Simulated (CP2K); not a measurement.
# C3H6 (propene) at PBE/TZV2P-MOLOPT-PBE-GTH (core potential)

Aim: a single-point energy of C3H6 (propene). 

The results are computed with CP2K 2026.2.

**The experiment to reproduce.**

NIST CCCBDB quotes, for the gas: dipole moment 0.36 D.

The runs below are set against these values where they give the same quantity.

**1. Starting point**

C3H6: 9 atoms, total charge 0, spin state singlet. SMILES: `C=CC`. The shape is that of a PBE0-D4/def2-TZVP optimisation.

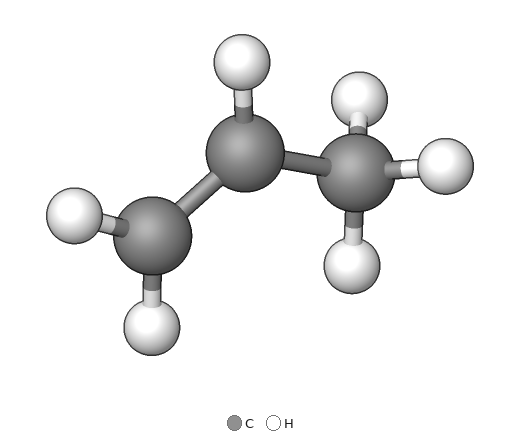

Viewed from a chosen angle; carbon grey, hydrogen white.

**2. The energy at PBE/TZV2P-MOLOPT-PBE-GTH (core potential)**

File calc.inp:

```
&GLOBAL
   PROJECT_NAME calc
   RUN_TYPE ENERGY
   PRINT_LEVEL MEDIUM
&END

&FORCE_EVAL
   METHOD Quickstep
   &DFT
      BASIS_SET_FILE_NAME BASIS_MOLOPT_UZH
      POTENTIAL_FILE_NAME POTENTIAL_UZH
      &QS
         METHOD GPW
         EPS_DEFAULT 1.0E-10
      &END
      ! real-space grids
      &MGRID
         CUTOFF 400
         REL_CUTOFF 50
         NGRIDS 4
      &END
      &POISSON
         PERIODIC NONE
         POISSON_SOLVER MULTIPOLE
      &END
      ! SCF settings
      &SCF
         SCF_GUESS ATOMIC
         EPS_SCF 1.0E-06
         MAX_SCF 100
         ADDED_MOS 10
         &DIAGONALIZATION
            ALGORITHM STANDARD
         &END
         &MIXING
            METHOD PULAY_MIXING
            ALPHA 0.2
            NBUFFER 4
         &END
      &END
      ! exchange and correlation
      &XC
         &XC_FUNCTIONAL PBE
         &END
      &END
      &PRINT
         &MOMENTS
            PERIODIC F
            REFERENCE COM
            MAX_MOMENT 1
         &END
         &MO ON
            ENERGIES T
            OCCUPATION_NUMBERS T
            NDIGITS 6
            &EACH
               QS_SCF 0
            &END
            ADD_LAST NUMERIC
         &END
         &HIRSHFELD OFF
         &END
      &END
   &END
   ! structure
   &SUBSYS
      &CELL
         ABC 10.4 9.6 9.8
         PERIODIC NONE
      &END
      &COORD
         C     -1.129400     0.554100    -0.580200
         C      0.157600     0.266300    -0.447400
         C      0.744900    -0.543600     0.656400
         H     -1.864800     0.202700     0.137400
         H     -1.495500     1.149800    -1.408200
         H      0.857000     0.641500    -1.192300
         H      1.261600    -1.425300     0.264300
         H      1.490400     0.033400     1.212800
         H     -0.021900    -0.879100     1.357300
      &END
      &TOPOLOGY
         &CENTER_COORDINATES
         &END
      &END
      &KIND C
         BASIS_SET TZV2P-MOLOPT-PBE-GTH-q4
         POTENTIAL GTH-PBE-q4
      &END
      &KIND H
         BASIS_SET TZV2P-MOLOPT-PBE-GTH-q1
         POTENTIAL GTH-PBE-q1
      &END
   &END
&END
```

On the command line:

```sh
$ OMP_NUM_THREADS=1 cp2k.psmp -i calc.inp > calc.out 2>&1
```

The log of the run:

```text
CP2K| version string:                                       CP2K version 2026.2
 CP2K| Input file name                                                  calc.inp

 GLOBAL| Basis set file name                                    BASIS_MOLOPT_UZH
 GLOBAL| Potential file name                                       POTENTIAL_UZH
 GLOBAL| Coordinate file name                                      __STD_INPUT__
 GLOBAL| Method name                                                        CP2K
 GLOBAL| Project name                                                       calc
 GLOBAL| Run type                                                         ENERGY
 GLOBAL| FFT library                                                       FFTW3
 GLOBAL| Diagonalization library                                       ScaLAPACK
 GLOBAL| Global print level                                               MEDIUM
 GLOBAL| Total number of message passing processes                             1
 GLOBAL| Number of threads for this process                                    1
 GLOBAL| CPU model name                                                  UNKNOWN

 CELL| Volume [angstrom^3]:                                           978.432000
 CELL| Vector a [angstrom]:      10.400     0.000     0.000   |a| =    10.400000
 CELL| Vector b [angstrom]:       0.000     9.600     0.000   |b| =     9.600000
 CELL| Vector c [angstrom]:       0.000     0.000     9.800   |c| =     9.800000
 CELL| Angle (b,c), alpha [degree]:                                    90.000000
 CELL| Angle (a,c), beta  [degree]:                                    90.000000
 CELL| Angle (a,b), gamma [degree]:                                    90.000000
 CELL| Numerically orthorhombic:                                             YES
 CELL| Periodicity                                                          NONE

 GENERATE|  Preliminary Number of Bonds generated:                             0
 GENERATE|  Achieved consistency in connectivity generation.

 PW_GRID| Information for grid number                                          1
 PW_GRID| Cutoff [a.u.]                                                     29.4
 PW_GRID| spherical cutoff:                                                   NO
 PW_GRID|   Bounds   1              0      49                Points:          50
 PW_GRID|   Bounds   2              0      49                Points:          50
 PW_GRID|   Bounds   3              0      49                Points:          50
 PW_GRID| Volume element (a.u.^3)  0.5282E-01     Volume (a.u.^3)      6602.7865
 PW_GRID| Grid span                                                    HALFSPACE

 DFT| Spin restricted Kohn-Sham (RKS) calculation                            RKS
 DFT| Multiplicity                                                             1
 DFT| Number of spin states                                                    1
 DFT| Charge                                                                   0
 DFT| Self-interaction correction (SIC)                                       NO
 DFT| Cutoffs: density                                              1.000000E-10
 DFT|          gradient                                             1.000000E-10
 DFT|          tau                                                  1.000000E-10
 DFT|          cutoff_smoothing_range                               0.000000E+00
 DFT| XC density smoothing                                                  NONE
 DFT| XC derivatives                                                          PW

 FUNCTIONAL| PBE:

 QS| Method:                                                                 GPW
 QS| Density plane wave grid type                        NON-SPHERICAL FULLSPACE
 QS| Number of grid levels:                                                    4
 QS| Density cutoff [a.u.]:                                                200.0
 QS| Multi grid cutoff [a.u.]: 1) grid level                               200.0
 QS|                           2) grid level                                66.7
 QS|                           3) grid level                                22.2
 QS|                           4) grid level                                 7.4
 QS| Grid level progression factor:                                          3.0
 QS| Relative density cutoff [a.u.]:                                        25.0
 QS| Interaction thresholds: eps_pgf_orb:                                1.0E-05
 QS|                         eps_filter_matrix:                          0.0E+00
 QS|                         eps_core_charge:                            1.0E-12
 QS|                         eps_rho_gspace:                             1.0E-10
 QS|                         eps_rho_rspace:                             1.0E-10
 QS|                         eps_gvg_rspace:                             1.0E-05
 QS|                         eps_ppl:                                    1.0E-02
 QS|                         eps_ppnl:                                   1.0E-07

 ATOMIC KIND INFORMATION

  1. Atomic kind: C                                     Number of atoms:       3

     Orbital Basis Set                                   TZV2P-MOLOPT-PBE-GTH-q4

       Number of orbital shell sets:                                           1
       Number of orbital shells:                                               9
       Number of primitive Cartesian functions:                                5
[... 143 lines left out ...]
 Energy components [Hartree]           Total Energy ::           -5.282044589276
[... 1 line left out ...]
                                     Kinetic Energy ::            3.394620915655
[... 2 lines left out ...]
                                        Core Energy ::           -8.294411848339
[... 1 line left out ...]
                                     Coulomb Energy ::            4.390815230518
[... 1 line left out ...]
                       Local Pseudopotential Energy ::          -12.387857835263
[... 21 lines left out ...]
                  Iteration          Convergence                     Energy [au]
[... 7 lines left out ...]
                                        Band Energy ::           -0.198799540676
[... 1 line left out ...]
                                   Potential Energy ::           -0.887017633158
[... 2 lines left out ...]
                                          XC Energy ::           -0.244447840446
[... 1 line left out ...]
                       Total Pseudopotential Energy ::           -0.960851778720
[... 1 line left out ...]
                    Nonlocal Pseudopotential Energy ::            0.000000000000
[... 22 lines left out ...]
  Decoupling Energy:                                               0.0000040271
[... 3 lines left out ...]
  Decoupling Energy:                                               0.0000014123
[... 3 lines left out ...]
  Decoupling Energy:                                               0.0000025093
[... 3 lines left out ...]
  Decoupling Energy:                                               0.0000032247
[... 3 lines left out ...]
  Decoupling Energy:                                               0.0000034959
[... 3 lines left out ...]
  Decoupling Energy:                                               0.0000035059
[... 3 lines left out ...]
  Decoupling Energy:                                               0.0000035118
[... 3 lines left out ...]
  Decoupling Energy:                                               0.0000035001
[... 3 lines left out ...]
  Decoupling Energy:                                               0.0000034961
[... 3 lines left out ...]
  Decoupling Energy:                                               0.0000034907
[... 3 lines left out ...]
  Decoupling Energy:                                               0.0000034892
[... 3 lines left out ...]
  Decoupling Energy:                                               0.0000034885
[... 3 lines left out ...]
  Decoupling Energy:                                               0.0000034878
[... 2 lines left out ...]
  *** SCF run converged in    25 steps ***

  Electronic density on regular grids:        -18.0000000000        0.0000000000
  Core density on regular grids:               17.9999999986       -0.0000000014
  Total charge density on r-space grids:       -0.0000000014
  Total charge density g-space grids:          -0.0000000014

  Overlap energy of the core charge distribution:               0.00000304699505
  Self energy of the core charge distribution:                -48.43296874743420
  Core Hamiltonian energy:                                     15.54800961990605
  Hartree energy:                                              19.64050732529158
  Exchange-correlation energy:                                 -7.36749406640331

  Total energy:                                               -20.61194282164482

 MO| EIGENVALUES AND OCCUPATION NUMBERS
 MO|
 MO|  Index      Eigenvalue [a.u.]        Eigenvalue [eV]             Occupation
 MO|      1              -0.714961             -19.455073               2.000000
 MO|      2              -0.618540             -16.831321               2.000000
 MO|      3              -0.495667             -13.487773               2.000000
[... 15 lines of this table left out ...]
 MO|     19               0.159182               4.331561               0.000000
 MO| Sum:                                                              18.000000
 MO| E(Fermi):           -0.227695 a.u.         -6.195906 eV
 MO| Band gap:            0.208094 a.u.          5.662516 eV

 !-----------------------------------------------------------------------------!
                     Mulliken Population Analysis

 #  Atom  Element  Kind  Atomic population                           Net charge
       1     C        1          4.027132                             -0.027132
       2     C        1          3.732237                              0.267763
       3     C        1          3.893960                              0.106040
[... 5 lines of this table left out ...]
       9     H        2          1.056052                             -0.056052
 # Total charge                             18.000000                 -0.000000

 !-----------------------------------------------------------------------------!

 ELECTRIC/MAGNETIC MOMENTS
  Reference Point [Bohr]             10.06821355      9.46775701      9.12434086
  Charges
    Electronic=    -18.00000000    Core=    18.00000000    Total=     0.00000000
  Dipoles are based on the traditional operator.
  Dipole moment [Debye]
    X=  0.3806899E+00 Y= -0.1782960E+00 Z=  0.1793774E+00  Total=      0.4570454

 ENERGY| Total FORCE_EVAL ( QS ) energy [hartree]            -20.611942821644824

 MEMORY| Estimated peak process memory [MiB]                                1063

 -------------------------------------------------------------------------------
 ----                             MULTIGRID INFO                            ----
 -------------------------------------------------------------------------------
 count for grid        1:          10840          cutoff [a.u.]          200.00
 count for grid        2:           7245          cutoff [a.u.]           66.67
 count for grid        3:           3720          cutoff [a.u.]           22.22
 count for grid        4:           2010          cutoff [a.u.]            7.41
 total gridlevel count  :          23815

 -------------------------------------------------------------------------------
 -                                                                             -
 -                                T I M I N G                                  -
 -                                                                             -
 -------------------------------------------------------------------------------
 SUBROUTINE                       CALLS  ASD         SELF TIME        TOTAL TIME
                                MAXIMUM       AVERAGE  MAXIMUM  AVERAGE  MAXIMUM
 CP2K                                 1  1.0    0.071    0.071   32.787   32.787
 qs_energies                          1  2.0    0.000    0.000   32.294   32.294
 scf_env_do_scf                       1  3.0    0.000    0.000   31.791   31.791
 scf_env_do_scf_inner_loop           25  4.0    0.002    0.002   31.791   31.791
 qs_ks_update_qs_env                 25  5.0    0.000    0.000   25.490   25.490
 rebuild_ks_matrix                   25  6.0    0.000    0.000   25.488   25.488
 qs_ks_build_kohn_sham_matrix        25  7.0    0.003    0.003   25.488   25.488
 qs_vxc_create                       25  8.0    0.000    0.000   19.574   19.574
 xc_vxc_pw_create                    25  9.0    0.209    0.209   19.574   19.574
 fft_wrap_pw1pw2                    455 10.1    0.007    0.007   15.196   15.196
 fft_wrap_pw1pw2_200                302 11.4    0.090    0.090   14.608   14.608
 xc_rho_set_and_dset_create          25 10.0    0.142    0.142   13.269   13.269
 xc_functional_eval                  25 11.0    0.000    0.000    9.761    9.761
 pbe_lda_eval                        25 12.0    9.761    9.761    9.761    9.761
 fft3d_s                            456 12.1    9.383    9.383    9.392    9.392
 -------------------------------------------------------------------------------

 -------------------------------------------------------------------------------
```

Wall time 33 s (1 thread of Arm Neoverse V1, shared host); peak memory 1 GiB.

**3. Summary of results**

Level: PBE/TZV2P-MOLOPT-PBE-GTH (core potential).

```
     quantity         value
 total energy  -20.61194 Eh
dipole moment        0.46 D
  HOMO energy      -6.20 eV
  LUMO energy      -0.53 eV
HOMO–LUMO gap       5.66 eV
```

The measured dipole moment is 0.36 D (NIST CCCBDB); the computed value is 0.10 D (27 %) too high.
